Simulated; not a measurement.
# Y2C3: one candidate of a structure search, part 2 of 3

The task: take a trial cell of Y2C3 to zero force and stress.

DFT PBE, scalar-relativistic, plane waves, PAW. The steps go on from the part before.

### Step 4. Coarse relaxation

input.yaml reads:

```yaml
crystal:
  lattice:
    - [3.75814308, 0.0, 0.0]
    - [0.0, 3.75814308, 0.0]
    - [0.0, 0.0, 5.53528941]
  atoms:
    - { symbol: "Y", position: [0.0, 0.0, 0.72112864] }
    - { symbol: "Y", position: [0.5, 0.5, 0.28981033] }
    - { symbol: C, position: [0.5, 0.0, 0.99346125] }
    - { symbol: C, position: [0.0, 0.5, 0.99346125] }
    - { symbol: C, position: [0.0, 0.0, 0.27213845] }
basis:
  ecutwfc: 420
kpoints:
  mp_grid: { grid: [4, 4, 4] }
hamiltonian:
  xc: pbe
scf:
  occupations: { method: gaussian, width: 0.1 }
  lower_state_search: "off"
output:
  forces: true
  stress: true
  eigenvalues: true
relax:
  adjacent_minimum: "off"
  f_tol: 0.04
  max_steps: 70
  cell: { stress_tol: 0.4 }
```

The run is started by

```sh
> dft run input.yaml --threads 1 --pin off --max-ram 2560MiB --backend cpu --events-out ev --progress --plain --runs-dir out
```

The program printed:

```text
Warning: RAYON_NUM_THREADS=1 ignored (pool sized by the plan → 1); use --threads N
Engine: dft, aarch64-unknown-linux-gnu
Pseudopotentials: kind: paw
Pseudopotential: Y, paw, valence charge 11, recommended cutoff 420 eV (normal), Y.paw
Pseudopotential: C, paw, valence charge 4, recommended cutoff 420 eV (normal), C.paw
Functional definition: PBE
  parameter kappa = 0.804
  parameter beta = 0.06672455060314922
  exchange = pbe_x(kappa = kappa, mu = beta*pi^2/3)
  correlation = pbe_c(beta = beta)
Crystal: 5 atoms, lattice volume = 78.178 Å³
Basis set: ecut = 420 eV, 1515 PW (Γ), exchange–correlation on 54×54×80 points (8 copies of the dense FFT grid, shifted against one another)
Bands: 22, of which v1, the nominal top of the filled ones, is band 17 counted from 1 (16 counted from 0)
Symmetry: 8 space group operations
Space group: P4mm (ITA 99), of the structure as read, at distance tolerance 4.3e-5 Å
k-points: 18 of 64 (time reversal used)
Non-local potential: Y, projectors of the file, l = 0: 3, l = 1: 2, l = 2: 2, l = 3: 1
Non-local potential: C, projectors of the file, l = 0: 2, l = 1: 2, l = 2: 1
PAW form: soft (Blöchl's): semilocal exchange-correlation on the pseudo side does not see the compensation charge
PAW one-centre angular grid: Y, 590 points (default); XC on 64 Gauss nodes
PAW one-centre angular grid: C, 110 points (default); XC on 64 Gauss nodes
Initial density: superposition of atomic densities (neutral atoms: chi_scale 0, normalization atom), corrected by the library's trained network
Initial wavefunctions: pseudopotential atomic-orbital guess
Functional: x = pbe(κ = 0.804, μ = 0.2195149727645171), c = pbe(β = 0.06672455060314922)
SCF iter   1: F=—  HF=-8443.676125 eV  |F-HF|=—  |Δ(HF+E_count)|=         —  Δρ=6.20e-3  dr2=5.96e-2  ethr=1.77e-3  ⟨swp⟩=4.9  Hψ=1642  notcnv=0
preconditioner: auto → Kerker (q_TF=auto, 2.375 Å⁻¹)  [metal: Δε(μ)=0.038 eV  Ē_g=12.960 eV  σ=0.100 eV  W_gap=0.21  n_scr=20 (ndim 8)  ℏωp=23.0 eV  f_vac=0.000  D(μ)=4.68/eV (n_scr^D=44)]
SCF iter   2: F=—  HF=-8443.666661 eV  |F-HF|=—  |Δ(HF+E_count)|=   9.46e-3  Δρ=3.28e-3  dr2=1.93e-2  ethr=1.75e-4  ⟨swp⟩=1.0  Hψ=540  notcnv=0
SCF iter   3: F=—  HF=-8443.664686 eV  |F-HF|=—  |Δ(HF+E_count)|=   1.98e-3  Δρ=7.45e-4  dr2=6.33e-4  ethr=5.69e-5  ⟨swp⟩=2.2  Hψ=465  notcnv=0
SCF iter   4: F=—  HF=-8443.664647 eV  |F-HF|=—  |Δ(HF+E_count)|=   3.82e-5  Δρ=2.30e-4  dr2=1.26e-4  ethr=1.86e-6  ⟨swp⟩=2.2  Hψ=523  notcnv=0
SCF iter   5: F=—  HF=-8443.664640 eV  |F-HF|=—  |Δ(HF+E_count)|=   7.54e-6  Δρ=8.10e-5  dr2=8.85e-6  ethr=3.71e-7  ⟨swp⟩=2.4  Hψ=509  notcnv=0
SCF iter   6: F=—  HF=-8443.664634 eV  |F-HF|=—  |Δ(HF+E_count)|=   5.86e-6  Δρ=2.48e-5  dr2=7.23e-7  ethr=2.60e-8  ⟨swp⟩=2.8  Hψ=660  notcnv=0
SCF iter   7: F=-8443.664634 eV  HF=-8443.664634 eV  |F-HF|=7.01e-9  |Δ(HF+E_count)|=   2.16e-7  Δρ=6.89e-6  dr2=4.27e-8  ethr=2.94e-10  ⟨swp⟩=6.2  Hψ=1583  notcnv=0
SCF 1 converged in 7 iterations: F = -8443.664634 eV  dr2 = 4.27e-8
relax step   1: F+E_penalty+E_count = -8443.66463425 eV  Δ(F+E_penalty+E_count) = +0.000e0 eV  max|allowed force component| = 2.727e0 eV/Å  Δτ_max = 0.0000 Å  P = -4.735 GPa  Ω = 78.178 Å³  (7 SCF iters, dr2 threshold 1.00e-7 eV, accepted)
Crystal: 5 atoms, lattice volume = 77.325 Å³
Basis set: ecut = 420 eV, 1499 PW (Γ), exchange–correlation on 54×54×80 points (8 copies of the dense FFT grid, shifted against one another)
Initial density: handed on by an earlier stage of this run
Initial wavefunctions: those handed on with the density
SCF iter   1: F=—  HF=-8444.531073 eV  |F-HF|=—  |Δ(HF+E_count)|=         —  Δρ=3.50e-2  dr2=2.88e0  ethr=3.10e-3  ⟨swp⟩=7.9  Hψ=1860  notcnv=0
preconditioner: auto → Kerker (q_TF=auto, 2.379 Å⁻¹)  [metal: Δε(μ)=0.082 eV  Ē_g=13.133 eV  σ=0.100 eV  W_gap=0.44  n_scr=20 (ndim 8)  ℏωp=23.1 eV  f_vac=0.000  D(μ)=2.09/eV (n_scr^D=14)]
SCF iter   2: F=—  HF=-8444.244555 eV  |F-HF|=—  |Δ(HF+E_count)|=   2.87e-1  Δρ=1.73e-2  dr2=8.18e-1  ethr=3.10e-3  ⟨swp⟩=1.9  Hψ=578  notcnv=0  defer=3
preconditioner: auto → Resta (q_TF=auto, 2.379 Å⁻¹)  ε∞=4.1  [insulator: Δε(μ)=0.123 eV  Ē_g=13.127 eV  σ=0.100 eV  W_gap=0.60  n_scr=20 (ndim 8)  ℏωp=23.1 eV  f_vac=0.000  D(μ)=1.53/eV (n_scr^D=6)  ε∞_Penn≈4.1]
SCF iter   3: F=—  HF=-8444.121906 eV  |F-HF|=—  |Δ(HF+E_count)|=   1.23e-1  Δρ=1.84e-3  dr2=6.53e-3  ethr=2.41e-3  ⟨swp⟩=2.1  Hψ=526  notcnv=0  defer=4
SCF iter   4: F=—  HF=-8444.120138 eV  |F-HF|=—  |Δ(HF+E_count)|=   1.77e-3  Δρ=4.93e-4  dr2=2.51e-4  ethr=1.92e-5  ⟨swp⟩=2.3  Hψ=664  notcnv=0  defer=6
SCF iter   5: F=—  HF=-8444.120152 eV  |F-HF|=—  |Δ(HF+E_count)|=   1.43e-5  Δρ=1.33e-4  dr2=1.59e-5  ethr=7.38e-7  ⟨swp⟩=2.3  Hψ=566  notcnv=0  defer=6
SCF iter   6: F=-8444.120155 eV  HF=-8444.120155 eV  |F-HF|=1.10e-7  |Δ(HF+E_count)|=   3.15e-6  Δρ=2.05e-5  dr2=3.38e-7  ethr=1.47e-9  ⟨swp⟩=5.9  Hψ=2106  notcnv=0
SCF 2 converged in 6 iterations: F = -8444.120155 eV  dr2 = 3.38e-7
relax step   2: F+E_penalty+E_count = -8444.12015508 eV  Δ(F+E_penalty+E_count) = -4.555e-1 eV  max|allowed force component| = 1.905e-1 eV/Å  Δτ_max = 0.1949 Å  P = +0.601 GPa  Ω = 77.325 Å³  energy of the carried Pulay correction = +9.278e-4 eV  (6 SCF iters, dr2 threshold 5.00e-7 eV, accepted)
Crystal: 5 atoms, lattice volume = 78.426 Å³
Basis set: ecut = 420 eV, 1513 PW (Γ), exchange–correlation on 54×54×80 points (8 copies of the dense FFT grid, shifted against one another)
iter 1 solved again at ethr=3.68e-4 eV; its pass at ethr=3.10e-3 eV (dr2=1.25e-1 eV) is discarded
SCF iter   1: F=—  HF=-8444.177011 eV  |F-HF|=—  |Δ(HF+E_count)|=         —  Δρ=7.53e-3  dr2=1.26e-1  ethr=3.68e-4  ⟨swp⟩=1.0  Hψ=2366  notcnv=0
preconditioner: auto → Resta (q_TF=auto, 2.374 Å⁻¹)  ε∞=4.1  [insulator: Δε(μ)=0.171 eV  Ē_g=13.085 eV  σ=0.100 eV  W_gap=0.77  n_scr=20 (ndim 8)  ℏωp=23.0 eV  f_vac=0.000  D(μ)=1.59/eV (n_scr^D=6)  ε∞_Penn≈4.1]
SCF iter   2: F=—  HF=-8444.159906 eV  |F-HF|=—  |Δ(HF+E_count)|=   1.71e-2  Δρ=2.89e-3  dr2=1.36e-2  ethr=3.68e-4  ⟨swp⟩=1.1  Hψ=398  notcnv=0
SCF iter   3: F=—  HF=-8444.157667 eV  |F-HF|=—  |Δ(HF+E_count)|=   2.24e-3  Δρ=6.34e-4  dr2=4.08e-4  ethr=4.01e-5  ⟨swp⟩=1.7  Hψ=455  notcnv=0
SCF iter   4: F=—  HF=-8444.157678 eV  |F-HF|=—  |Δ(HF+E_count)|=   1.13e-5  Δρ=1.76e-4  dr2=2.16e-5  ethr=1.20e-6  ⟨swp⟩=2.4  Hψ=548  notcnv=0
SCF iter   5: F=—  HF=-8444.157687 eV  |F-HF|=—  |Δ(HF+E_count)|=   8.31e-6  Δρ=3.16e-5  dr2=9.78e-7  ethr=6.36e-8  ⟨swp⟩=2.3  Hψ=578  notcnv=0
SCF iter   6: F=-8444.157687 eV  HF=-8444.157687 eV  |F-HF|=8.75e-9  |Δ(HF+E_count)|=   4.15e-7  Δρ=5.42e-6  dr2=2.43e-8  ethr=1.47e-9  ⟨swp⟩=5.1  Hψ=1635  notcnv=0
the search or the solves at the SCF's close seem to have found levels that the self-consistency loop had missed (the run counts 1). By its estimate they hold under 1e-12 electrons; where the run keeps them, the occupations were computed again with them
SCF 3 converged in 6 iterations: F = -8444.157687 eV  dr2 = 2.43e-8
relax step   3: F+E_penalty+E_count = -8444.15768711 eV  Δ(F+E_penalty+E_count) = -3.753e-2 eV  max|allowed force component| = 2.077e-1 eV/Å  Δτ_max = 0.0213 Å  P = -0.116 GPa  Ω = 78.426 Å³  energy of the carried Pulay correction = -2.670e-4 eV  (6 SCF iters, dr2 threshold 5.00e-7 eV, accepted)
Crystal: 5 atoms, lattice volume = 78.045 Å³
iter 1 solved again at ethr=2.03e-5 eV; its pass at ethr=3.10e-3 eV (dr2=6.91e-3 eV) is discarded
SCF iter   1: F=—  HF=-8444.161644 eV  |F-HF|=—  |Δ(HF+E_count)|=         —  Δρ=2.03e-3  dr2=7.21e-3  ethr=2.03e-5  ⟨swp⟩=2.3  Hψ=2156  notcnv=0
preconditioner: auto → Resta (q_TF=auto, 2.375 Å⁻¹)  ε∞=4.1  [insulator: Δε(μ)=0.180 eV  Ē_g=13.084 eV  σ=0.100 eV  W_gap=0.72  n_scr=20 (ndim 8)  ℏωp=23.0 eV  f_vac=0.000  D(μ)=1.28/eV (n_scr^D=6)  ε∞_Penn≈4.1]
SCF iter   2: F=—  HF=-8444.160638 eV  |F-HF|=—  |Δ(HF+E_count)|=   1.01e-3  Δρ=7.82e-4  dr2=7.69e-4  ethr=2.03e-5  ⟨swp⟩=1.8  Hψ=419  notcnv=0
SCF iter   3: F=—  HF=-8444.160486 eV  |F-HF|=—  |Δ(HF+E_count)|=   1.52e-4  Δρ=2.09e-4  dr2=4.43e-5  ethr=2.26e-6  ⟨swp⟩=2.1  Hψ=440  notcnv=0
SCF iter   4: F=—  HF=-8444.160504 eV  |F-HF|=—  |Δ(HF+E_count)|=   1.79e-5  Δρ=5.97e-5  dr2=5.13e-6  ethr=1.30e-7  ⟨swp⟩=2.0  Hψ=520  notcnv=0
SCF iter   5: F=—  HF=-8444.160504 eV  |F-HF|=—  |Δ(HF+E_count)|=   9.70e-7  Δρ=1.89e-5  dr2=5.61e-7  ethr=1.51e-8  ⟨swp⟩=2.1  Hψ=565  notcnv=0
SCF iter   6: F=-8444.160504 eV  HF=-8444.160504 eV  |F-HF|=3.25e-9  |Δ(HF+E_count)|=   3.34e-8  Δρ=4.58e-6  dr2=2.22e-8  ethr=1.47e-9  ⟨swp⟩=4.6  Hψ=1338  notcnv=0
SCF 4 converged in 6 iterations: F = -8444.160504 eV  dr2 = 2.22e-8
relax step   4: F+E_penalty+E_count = -8444.16050444 eV  Δ(F+E_penalty+E_count) = -2.817e-3 eV  max|allowed force component| = 3.247e-2 eV/Å  Δτ_max = 0.0170 Å  P = -0.000 GPa  Ω = 78.045 Å³  energy of the carried Pulay correction = +1.449e-4 eV  (6 SCF iters, dr2 threshold 5.00e-7 eV, accepted)
Basis set: ecut = 420 eV, 1513 PW (Γ), exchange–correlation on 54×54×72 points (8 copies of the dense FFT grid, shifted against one another)
Initial wavefunctions: pseudopotential atomic-orbital guess (no wavefunctions were taken with the density)
iter 1 solved again at ethr=3.84e-7 eV; its pass at ethr=3.10e-3 eV (dr2=1.30e-4 eV) is discarded
SCF iter   1: F=—  HF=-8444.161770 eV  |F-HF|=—  |Δ(HF+E_count)|=         —  Δρ=1.27e-4  dr2=1.26e-6  ethr=3.84e-7  ⟨swp⟩=3.0  Hψ=2670  notcnv=0
preconditioner: auto → Resta (q_TF=auto, 2.375 Å⁻¹)  ε∞=4.1  [insulator: Δε(μ)=0.185 eV  Ē_g=13.087 eV  σ=0.100 eV  W_gap=0.74  n_scr=20 (ndim 8)  ℏωp=23.0 eV  f_vac=0.000  D(μ)=1.23/eV (n_scr^D=6)  ε∞_Penn≈4.1]
SCF iter   2: F=—  HF=-8444.161849 eV  |F-HF|=—  |Δ(HF+E_count)|=   7.88e-5  Δρ=6.70e-5  dr2=3.40e-7  ethr=3.69e-9  ⟨swp⟩=2.0  Hψ=656  notcnv=0
SCF iter   3: F=—  HF=-8444.161853 eV  |F-HF|=—  |Δ(HF+E_count)|=   3.71e-6  Δρ=3.26e-6  dr2=4.69e-9  ethr=9.99e-10  ⟨swp⟩=2.0  Hψ=560  notcnv=0
iter 4 did not close the SCF: its close was put off for the readings that it lacked (scf_convergence_deferred on its scf_iter line)
SCF iter   4: F=-8444.161853 eV  HF=-8444.161853 eV  |F-HF|=3.53e-10  |Δ(HF+E_count)|=   4.61e-9  Δρ=1.01e-6  dr2=5.77e-10  ethr=1.38e-11  ⟨swp⟩=2.8  Hψ=645  notcnv=0
iter 5 did not close the SCF: its close was put off for the readings that it lacked (scf_convergence_deferred on its scf_iter line)
SCF iter   5: F=-8444.161853 eV  HF=-8444.161853 eV  |F-HF|=0.00e0  |Δ(HF+E_count)|=  4.18e-10  Δρ=2.22e-7  dr2=6.66e-11  ethr=1.70e-12  ⟨swp⟩=2.3  Hψ=688  notcnv=0
SCF iter   6: F=-8444.161853 eV  HF=-8444.161853 eV  |F-HF|=1.82e-12  |Δ(HF+E_count)|=  2.00e-11  Δρ=7.24e-8  dr2=6.04e-12  ethr=1.00e-12  ⟨swp⟩=2.0  Hψ=958  notcnv=0
SCF 5 converged in 6 iterations: F = -8444.161853 eV  dr2 = 6.04e-12
relax step   5: F+E_penalty+E_count = -8444.16185275 eV  Δ(F+E_penalty+E_count) = -1.348e-3 eV  max|allowed force component| = 3.144e-2 eV/Å  Δτ_max = 0.0000 Å  P = +0.029 GPa  Ω = 78.045 Å³  stress off target by 3.15e-2 GPa  SCF on the basis re-selected at this cell (its energy is not comparable with the rows above)  (6 SCF iters)
basis re-selected at this cell: Δ(F+E_penalty+E_count) = -1.348e-3 eV, ΔP = +0.029 GPa vs the last step (what re-selecting the basis moved, of the pressure what is left beyond the Pulay correction that the steps carried, after the strain that the cell walked since its last selection, with what the two solves' SCF thresholds leave and, on support functions, any second-order correction that the steps lacked; it is no measure of the basis error at this ecutwfc). The dense FFT grid was sized anew with the basis: this SCF ran on 27×27×36 points, the steps before it on 27×27×40, so part of this shift can come from that change (see relax.cell in the input reference). This SCF's stress stands 3.15e-2 GPa from its target on what of the cell is left free (relax.cell.stress_tol is 4.00e-1 GPa) and its largest allowed force component is 3.14e-2 eV/Å (relax.f_tol is 4.00e-2 eV/Å): within both
SCF converged after 6 iterations
Free energy (F): -8444.161853 eV
Harris-Foulkes:  -8444.161853 eV  (|F-HF|=1.82e-12)
Internal energy: -8444.155716 eV  (E = F + TS)
E sigma→0 (E₀):  -8444.158785 eV
Entropy (-TS):   -0.006136 eV (-1.227 meV/atom)
Fermi energy:    10.184126 eV
--- Per-component energies (eV) ---
  E_band       = -163.464843
  E_kinetic    = 860.816702
  E_local      = -1421.955253  (includes V_loc(G=0)·N_el)
  E_nonlocal   = 183.471242
  E_hartree    = 455.131395
  E_xc         = -488.813386
  E_vxc        = -574.175999  (∫ρ·V_xc dr)
  E_paw        = -5944.832372  (= ΣΔE_a)
  E_vpaw       = -121.884322  (= ΣTr[D̂ρ^β])
  E_aug_tail   = 0.000018  (compensation charges beyond the density's cutoff)
  E_ewald      = -2087.974064
  E_smearing   = -0.006136  (= −TS)
  E_closure    = 0.000000  (closes the sum)
  Σ components = -8444.161853   (vs F -8444.161853, Δ=0.00e0)
--- Forces (eV/Å), atoms counted from 1 ---
  atom   1  Y     -0.00000000     0.00000000     0.00344071
  atom   2  Y      0.00000000     0.00000000    -0.01754638
  atom   3  C     -0.00000000     0.00000000     0.02277299
  atom   4  C      0.00000000    -0.00000000     0.02277299
  atom   5  C     -0.00000000     0.00000000    -0.03143979
  max |Σ_I F_I| component: 5.24e-7 eV/Å
--- Stress (GPa, compression-positive) ---
        0.031536      -0.000000      -0.000000
       -0.000000       0.031536      -0.000000
       -0.000000      -0.000000       0.023172
  P = ⅓ Tr σ = 0.0287 GPa (0.287 kbar)
--- Band table (eV; the first three rows and the last of 18) ---
  k-point 0: bands = ["-31.4258", "-31.1863", "-11.8455", "-11.5263", "-11.5263", "-11.3085", "-11.1997", "-11.1997", "-1.8760", "1.8579", "2.1765", "6.7481", "6.7481", "6.9811", "7.9633", "9.5446", "9.5446", "10.9342", "11.4581", "11.4581", "11.9390", "13.2296"]
  k-point 1: bands = ["-31.4241", "-31.1880", "-11.7962", "-11.5125", "-11.5125", "-11.3807", "-11.2140", "-11.2140", "-1.6447", "1.8801", "1.9407", "6.6663", "6.6663", "7.0545", "7.7456", "9.5156", "9.5156", "9.9795", "11.8130", "11.8130", "12.0263", "13.8483"]
  k-point 2: bands = ["-31.4223", "-31.1897", "-11.7211", "-11.4973", "-11.4973", "-11.4783", "-11.2298", "-11.2298", "-1.3734", "1.6504", "1.9027", "6.5910", "6.5910", "7.2911", "7.5519", "9.0802", "9.4781", "9.4781", "12.1742", "12.2641", "12.2641", "14.2311"]
  k-point 17: bands = ["-31.3988", "-31.1643", "-11.7314", "-11.7314", "-11.6099", "-11.4737", "-11.4737", "-11.4202", "0.5715", "1.0518", "1.0518", "5.8303", "6.4919", "7.9958", "7.9958", "10.0027", "10.0027", "11.2839", "11.3663", "11.5608", "11.9825", "13.9017"]
--- Relaxed structure (4 steps of the walk, 4 accepted, 1 SCFs on fresh bases) ---
  F+E_penalty+E_count = -8444.16185275 eV   max|allowed force component| = 3.144e-2 eV/Å   (the final SCF, on the basis selected at the relaxed cell)
  cell:  # Å, volume = 78.0445 Å³
    - [3.838026246237453, 5.332064145176833e-33, -2.4625796412014944e-17]
    - [5.332064145176833e-33, 3.838026246237453, -6.940146982611116e-33]
    - [-3.627081438640765e-17, -1.0221995618296355e-32, 5.298179626534507]
  atoms:
    - { symbol: Y, position: [5.6748695028028744e-18, -1.1248683559780763e-33, 0.7409594557031006] }
    - { symbol: Y, position: [0.5, 0.5, 0.25387351526044877] }
    - { symbol: C, position: [0.5, -4.07412456948779e-34, 0.9982605017807991] }
    - { symbol: C, position: [1.3733740444610846e-18, 0.5, 0.9982605017807991] }
    - { symbol: C, position: [1.862212233866542e-18, 1.5271561279337888e-33, 0.2786459454748522] }
```

Wall time 12 s (1 thread of Arm Neoverse V2, shared host); peak memory 0.31 GiB.

Relaxation path:

```csv
step,E - E(step 1) (eV/cell),largest force component (eV/Å),pressure (GPa),volume (Å³)
1,0.0000,2.7267,-4.73,78.18
2,-0.4555,0.1905,0.60,77.32
3,-0.4931,0.2077,-0.12,78.43
4,-0.4959,0.0325,0.00,78.04
5,-0.4972,0.0314,0.03,78.04
```

Step 1 is the start. Step 5 repeats the geometry before it on a plane-wave basis chosen anew for that cell, so its energy need not be comparable with the rows above.

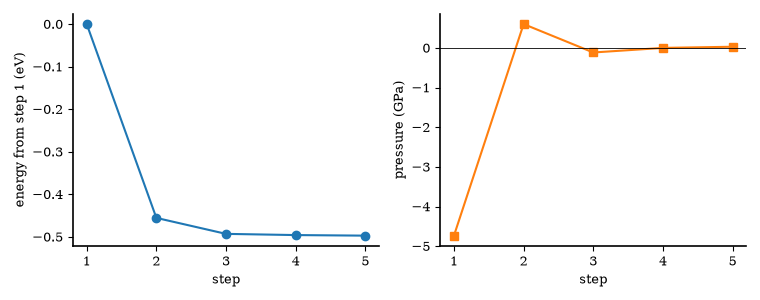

Energy and pressure along the relaxation.

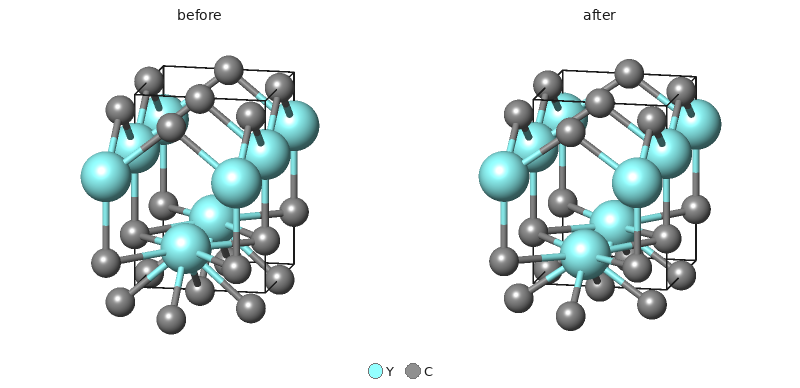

The structure before (left) and after (right) the relaxation, drawn at the same scale.

|  | before | after | change |
| --- | --- | --- | --- |
| a (Å) | 3.758 | 3.838 | +2.1 % |
| b (Å) | 3.758 | 3.838 | +2.1 % |
| c (Å) | 5.535 | 5.298 | -4.3 % |
| volume (Å³/atom) | 15.64 | 15.61 | -0.2 % |
| shortest distance (Å) | 2.409 | 2.349 | -2.5 % |
| space group (0.01 Å) | P4mm | P4mm | same |

Forces and stress were held to the start's 8 operations: a distortion of lower symmetry was not tested.

### Step 5. Spin check on a coarse mesh

input.yaml reads:

```yaml
crystal:
  lattice:
    - [3.8380262462, 0.0, 0.0]
    - [0.0, 3.8380262462, 0.0]
    - [0.0, 0.0, 5.2981796265]
  atoms:
    - { symbol: "Y", position: [0.0, 0.0, 0.7409594557] }
    - { symbol: "Y", position: [0.5, 0.5, 0.2538735153] }
    - { symbol: C, position: [0.5, 0.0, 0.9982605018], spin: 1.0 }
    - { symbol: C, position: [0.0, 0.5, 0.9982605018], spin: 1.0 }
    - { symbol: C, position: [0.0, 0.0, 0.2786459455], spin: 1.0 }
basis:
  ecutwfc: 420
kpoints:
  mp_grid: { grid: [4, 4, 4] }
hamiltonian:
  xc: pbe
scf:
  occupations: { method: gaussian, width: 0.1 }
  lower_state_search: "off"
output:
  forces: true
  stress: true
  eigenvalues: true
  populations: true
magnetization:
  spin_polarized: true
```

The run is started by

```sh
> dft run input.yaml --threads 1 --pin off --max-ram 2560MiB --backend cpu --events-out ev --progress --plain --runs-dir out
```

The program printed (excerpt; [...] marks lines left out):

```text
[...]
SCF converged after 19 iterations
Magnetization: 0.0000 μB (17.0000 up, 17.0000 down)
Absolute magnetization: 0.0000 μB (∫|ρ↑−ρ↓|, with the PAW one-centre terms)
Spin contamination: 0.0000 ħ² per cell (⟨S²⟩ above its minimum at these occupations)
[...]
        0.000000       0.031534       0.000000
       -0.000000       0.000000       0.023174
  P = ⅓ Tr σ = 0.0287 GPa (0.287 kbar)
--- Band table (eV; the first three rows and the last of 36) ---
[... band rows left out ...]
[...]
--- Löwdin populations: 5 sites ---
  site symbol       q [e]    m [muB]
     0      Y     10.4806     0.0000
     1      Y     10.4111     0.0000
     2      C      4.3169    -0.0000
     3      C      4.3169    -0.0000
     4      C      4.3954     0.0000
  spilling = 0.002328 (of n_electrons = 34.000000)
```

Wall time 9.8 s (1 thread of Arm Neoverse V2, shared host); peak memory 0.32 GiB.

Site by site:

| atom | Löwdin electrons |
| --- | --- |
| Y1 | 10.48 |
| Y2 | 10.41 |
| C3 | 4.32 |
| C4 | 4.32 |
| C5 | 4.40 |

The same cell is solved with trial moments on C. The largest site moment that stays is 0.00 μB and the cell's total 0.00 μB. The workflow keeps spin only above 0.25 μB on a site, so the next run goes without spin.

(Continued in part 3 of 3.)
